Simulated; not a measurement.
# NaYS₂: holes along c and perpendicular to it

NaYS₂ in the trigonal space group R3̄m, a = 3.960 Å and c = 19.867 Å. The plot compares the c axis with directions perpendicular to it, at 300 K. The bands were computed in the unnamed code with LDA on 15 × 15 × 15 k-points. The curves assume rigid bands and one relaxation time τ for all carriers. The cell is the measured one.

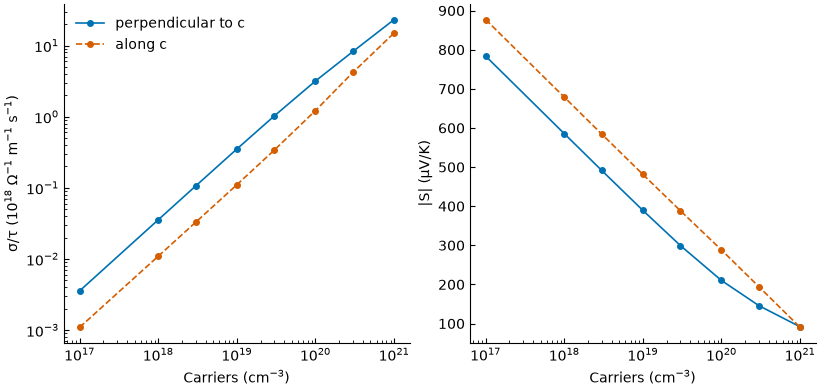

At 10²⁰ holes per cm³ σ/τ is 2.6 times as large perpendicular to c as along it, while |S| differs by 78 µV/K (210 perpendicular to c, 288 along it). The ratio is that of σ/τ; a relaxation time that depends on direction would change it.

Wall times in the study that this comes from, which may hold more runs than are used here (unnamed code, LDA, NaYS2, 4 atoms, cutoff 420 eV), all on 2 threads of Arm Neoverse V2, shared host:

| run | k-mesh | dense mesh | runs | wall time |
| --- | --- | --- | --- | --- |
| SCF | 6×6×6 | – | 1 | 1.6 s |
| relaxation of atoms | 9×9×9 | – | 1 | 17 s |
| SCF, dense-mesh levels and bands, from a saved state | 9×9×9 | 15×15×15 | 1 | 18 s |
| SCF and states at listed k-points, from a saved state | 9×9×9 | – | 3 | 5 to 8.3 s each |
